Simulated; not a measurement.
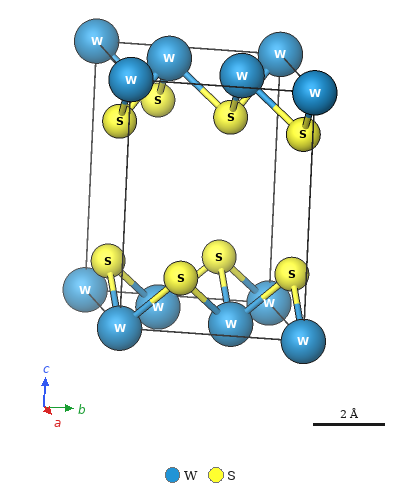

**Figure 1.** The input geometry (ball-and-stick view of the cell of the calculation, seen slightly off an axis).

**WS2: single-point calculation**

System: WS2 (R3m, 9 atoms in the cell).
Method: DFT, PBE, plane waves, PAW, no spin polarisation.

The structure derives from a Materials Project entry.

## What the program printed
```
Engine: dft, aarch64-unknown-linux-gnu
Pseudopotentials: kind: paw
Pseudopotential: W, paw, valence charge 14, recommended cutoff 420 eV (normal), W.paw
Pseudopotential: S, paw, valence charge 6, recommended cutoff 420 eV (normal), S.paw
Functional definition: PBE
  parameter kappa = 0.804
  parameter beta = 0.06672455060314922
  exchange = pbe_x(kappa = kappa, mu = beta*pi^2/3)
  correlation = pbe_c(beta = beta)
Crystal: 9 atoms, lattice volume = 199.059 Å³
Basis set: ecut = 420 eV, 3875 PW (Γ), exchange–correlation on 80×80×108 points (8 copies of the dense FFT grid, shifted against one another)
Bands: 48, of which v1, the nominal top of the filled ones, is band 39 counted from 1 (38 counted from 0)
Symmetry: 1 space group operations
k-points: 76 of 144 (time reversal used)
Non-local potential: W, projectors of the file, l = 0: 3, l = 1: 2, l = 2: 2, l = 3: 1
Non-local potential: S, projectors of the file, l = 0: 2, l = 1: 2, l = 2: 2
PAW form: soft (Blöchl's): semilocal exchange-correlation on the pseudo side does not see the compensation charge
PAW one-centre angular grid: W, 590 points (default); XC on 64 Gauss nodes
PAW one-centre angular grid: S, 110 points (default); XC on 64 Gauss nodes
Initial density: superposition of atomic densities (neutral atoms: chi_scale 0, normalization atom), corrected by the library's trained network
Initial wavefunctions: pseudopotential atomic-orbital guess
Functional: x = pbe(κ = 0.804, μ = 0.2195149727645171), c = pbe(β = 0.06672455060314922)
SCF iter   1: F=—  HF=-36574.314487 eV  |F-HF|=—  |Δ(HF+E_count)|=         —  Δρ=5.08e-3  dr2=5.83e-2  ethr=1.77e-3  ⟨swp⟩=8.1  Hψ=16577  notcnv=0
preconditioner: auto → Resta (q_TF=auto, 2.334 Å⁻¹)  ε∞=6.5  [insulator: Δε(μ)=1.605 eV  Ē_g=8.248 eV  σ=0.020 eV  W_gap=1.00  n_scr=36 (ndim 8)  ℏωp=19.3 eV  f_vac=0.198  D(μ)=0.00/eV (n_scr^D=0)  ε∞_Penn≈6.5]
SCF iter   2: F=—  HF=-36574.316564 eV  |F-HF|=—  |Δ(HF+E_count)|=   2.08e-3  Δρ=2.60e-3  dr2=5.54e-3  ethr=7.48e-5  ⟨swp⟩=2.7  Hψ=6306  notcnv=0  defer=157
SCF iter   3: F=—  HF=-36574.321526 eV  |F-HF|=—  |Δ(HF+E_count)|=   4.96e-3  Δρ=1.30e-3  dr2=1.72e-3  ethr=7.10e-6  ⟨swp⟩=2.0  Hψ=5743  notcnv=0  defer=81
automatic band count: iteration 3 solves 47 bands in place of 48: the levels show a gap, and the empty bands left out lie too high to hold charge; the band table lists the bands solved (type scf.n_extra_bands for more)
SCF iter   4: F=—  HF=-36574.323473 eV  |F-HF|=—  |Δ(HF+E_count)|=   1.95e-3  Δρ=1.21e-4  dr2=5.34e-5  ethr=2.21e-6  ⟨swp⟩=2.0  Hψ=5871  notcnv=0  defer=81
SCF iter   5: F=—  HF=-36574.323696 eV  |F-HF|=—  |Δ(HF+E_count)|=   2.23e-4  Δρ=4.44e-5  dr2=1.32e-5  ethr=6.84e-8  ⟨swp⟩=2.0  Hψ=5501  notcnv=0  defer=81
SCF iter   6: F=—  HF=-36574.323698 eV  |F-HF|=—  |Δ(HF+E_count)|=   2.06e-6  Δρ=4.41e-5  dr2=1.09e-5  ethr=1.69e-8  ⟨swp⟩=2.0  Hψ=5037  notcnv=0  defer=81
SCF iter   7: F=—  HF=-36574.323697 eV  |F-HF|=—  |Δ(HF+E_count)|=   5.70e-7  Δρ=1.56e-5  dr2=1.24e-6  ethr=1.40e-8  ⟨swp⟩=2.0  Hψ=4807  notcnv=0  defer=81
SCF iter   8: F=-36574.323697 eV  HF=-36574.323697 eV  |F-HF|=5.77e-8  |Δ(HF+E_count)|=   1.09e-7  Δρ=3.90e-6  dr2=5.63e-8  ethr=1.28e-10  ⟨swp⟩=6.3  Hψ=15616  notcnv=0
SCF 1 converged in 8 iterations: F = -36574.323697 eV  dr2 = 5.63e-8
  greatest PAW one-centre occupation: 1.000 electrons in one spin orbital (limit 2), on the W atom at site 1 (counted from 0), in its partial waves of l = 0
SCF converged after 8 iterations
Free energy (F): -36574.323697 eV
Harris-Foulkes:  -36574.323697 eV  (|F-HF|=5.77e-8)
Internal energy: -36574.323697 eV  (E = F + TS)
E sigma→0 (E₀):  -36574.323697 eV
Fermi energy:    8.753566 eV
--- Per-component energies (eV) ---
  E_band       = -814.954341
  E_kinetic    = 1994.973754
  E_local      = -8387.611232  (includes V_loc(G=0)·N_el)
  E_nonlocal   = 171.737443
  E_hartree    = 3526.974484
  E_xc         = -1384.911924
  E_vxc        = -1242.946230  (∫ρ·V_xc dr)
  E_paw        = -29289.169090  (= ΣΔE_a)
  E_vpaw       = -405.060879  (= ΣTr[D̂ρ^β])
  E_aug_tail   = -0.000176  (compensation charges beyond the density's cutoff)
  E_ewald      = -3206.316955
  E_smearing   = -0.000000  (= −TS)
  E_closure    = -0.000000  (closes the sum)
  Σ components = -36574.323697   (vs F -36574.323697, Δ=0.00e0)
--- Forces (eV/Å), atoms counted from 1 ---
  atom   1  W     -0.00000015     0.00000187    -0.00004837
  atom   2  W      0.00000027     0.00000124    -0.00004814
  atom   3  W     -0.00000020     0.00000200    -0.00004836
  atom   4  S     -0.00002480     0.00001004     0.00145594
  atom   5  S      0.00000313    -0.00002779     0.00145611
  atom   6  S      0.00002187     0.00001558     0.00145612
  atom   7  S     -0.00002504     0.00000979    -0.00141014
  atom   8  S      0.00000336    -0.00002770    -0.00141017
  atom   9  S      0.00002193     0.00001489    -0.00141002
  max |Σ_I F_I| component: 7.04e-6 eV/Å
--- Stress (GPa, compression-positive) ---
       -0.006908      -0.000001       0.000000
       -0.000001      -0.006933       0.000007
        0.000000       0.000007       0.001647
  P = ⅓ Tr σ = -0.0041 GPa (-0.041 kbar)
--- Band table (eV; the first three rows and the last of 76) ---
  k-point 0: bands = ["-66.1941", "-66.1758", "-66.1757", "-30.5617", "-30.5617", "-30.5294", "-30.5294", "-30.4661", "-30.3984", "-30.3983", "-30.3181", "-30.3181", "-6.9603", "-5.3171", "-4.5478", "-4.5478", "-4.4315", "-4.4315", "1.3940", "2.0495", "2.0495", "2.4475", "2.4475", "3.3141", "3.3141", "3.8963", "3.8963", "4.5460", "4.5460", "4.9304", "4.9304", "5.4087", "5.4087", "5.9299", "6.1536", "6.1536", "7.5537", "7.7698", "7.7698", "9.5777", "9.5778", "10.6406", "10.6406", "10.7956", "10.7956", "11.1027", "11.1028"]
  k-point 1: bands = ["-66.1941", "-66.1758", "-66.1757", "-30.5617", "-30.5617", "-30.5294", "-30.5294", "-30.4661", "-30.3984", "-30.3983", "-30.3182", "-30.3182", "-6.9541", "-5.3307", "-4.5478", "-4.5478", "-4.4315", "-4.4315", "1.4587", "2.0495", "2.0495", "2.4475", "2.4475", "3.3141", "3.3141", "3.8963", "3.8963", "4.5460", "4.5460", "4.9301", "4.9301", "5.4087", "5.4087", "5.6608", "6.1542", "6.1542", "7.7645", "7.7698", "7.7698", "9.5777", "9.5778", "10.6428", "10.6428", "10.7922", "10.7922", "11.1027", "11.1027"]
  k-point 2: bands = ["-66.1941", "-66.1758", "-66.1757", "-30.5617", "-30.5617", "-30.5294", "-30.5294", "-30.4662", "-30.3984", "-30.3983", "-30.3181", "-30.3181", "-6.9478", "-5.3443", "-4.5478", "-4.5478", "-4.4315", "-4.4315", "1.5268", "2.0495", "2.0495", "2.4475", "2.4475", "3.3141", "3.3141", "3.8963", "3.8963", "4.5460", "4.5460", "4.9299", "4.9299", "5.4087", "5.4087", "5.4321", "6.1549", "6.1549", "7.7698", "7.7698", "7.9299", "9.5777", "9.5778", "10.6452", "10.6452", "10.7887", "10.7887", "11.1026", "11.1026"]
  k-point 75: bands = ["-66.1840", "-66.1839", "-66.1778", "-30.6436", "-30.5084", "-30.5083", "-30.4286", "-30.4285", "-30.4059", "-30.3952", "-30.3822", "-30.3821", "-5.7783", "-5.7783", "-4.9050", "-4.9050", "-4.8560", "-4.5963", "1.3311", "2.5088", "2.5088", "2.6558", "3.1872", "3.1872", "3.3984", "3.8269", "3.8269", "4.3333", "4.3333", "4.3801", "5.5031", "5.5031", "5.6118", "6.3772", "6.3772", "6.4943", "6.8717", "6.9206", "6.9206", "9.8504", "9.8504", "10.5542", "10.5542", "10.5993", "10.7469", "10.7469", "11.0623"]
```

This output came from the following input.

## Input
```yaml
crystal:
  lattice:
    - [0.0, -5.5214550495, 0.0]
    - [4.7817203387, -2.7607275247, 0.0]
    - [0.0, -1.8404850165, 7.5395407984]
  atoms:
    - { symbol: W, position: [0.6668887157, 0.6666666667, 0.9993338528] }
    - { symbol: W, position: [0.3335553824, 0.3333333333, 0.9993338528] }
    - { symbol: W, position: [0.0002220491, 1.0, 0.9993338528] }
    - { symbol: S, position: [0.2640977935, 0.6666666667, 0.2077066195] }
    - { symbol: S, position: [0.9307644602, 0.3333333333, 0.2077066195] }
    - { symbol: S, position: [0.5974311268, 1.0, 0.2077066195] }
    - { symbol: S, position: [0.4030124907, 0.6666666667, 0.7909625278] }
    - { symbol: S, position: [0.0696791574, 0.3333333333, 0.7909625278] }
    - { symbol: S, position: [0.7363458241, 1.0, 0.7909625278] }
  symmetry: { detect: false }
basis:
  ecutwfc: 420
kpoints:
  mp_grid: { grid: [6, 6, 4] }
hamiltonian:
  xc: pbe
scf:
  occupations: { method: gaussian, width: 0.02 }
  mixing: { algorithm: msr1, beta: 0.5, ndim: 8 }
output:
  forces: true
  eigenvalues: true
  stress: true
```

Launched with:
```bash
dft run input.yaml --threads 2 --pin off --max-ram 5120MiB --backend cpu --events-out ev --progress --plain --runs-dir out
```

## Key numbers

| quantity | value |
| --- | --- |
| outcome | converged |
| space group (tolerance 0.01 Å) | R3m (160) |
| electrons treated | 78 |
| free energy | −36574.3237 eV |
| Fermi energy | 8.754 eV |
| gap on the k-point mesh | 1.65 eV |
| pressure | 0.00 GPa |
| largest force (length of the vector) | 0.001 eV/Å |
| hardware | 2 threads of Arm Neoverse V1, 24 GiB of memory available, shared host |
| wall time | 29 s (CPU time 57 s) |
| peak memory | 0.74 GiB |

Settings chosen away from the usual ones: crystal.symmetry set to {"detect": false}; scf.mixing.algorithm set to msr1; scf.mixing.beta set to 0.5; scf.mixing.ndim set to 8. Spin–orbit coupling is left out, which matters for W.
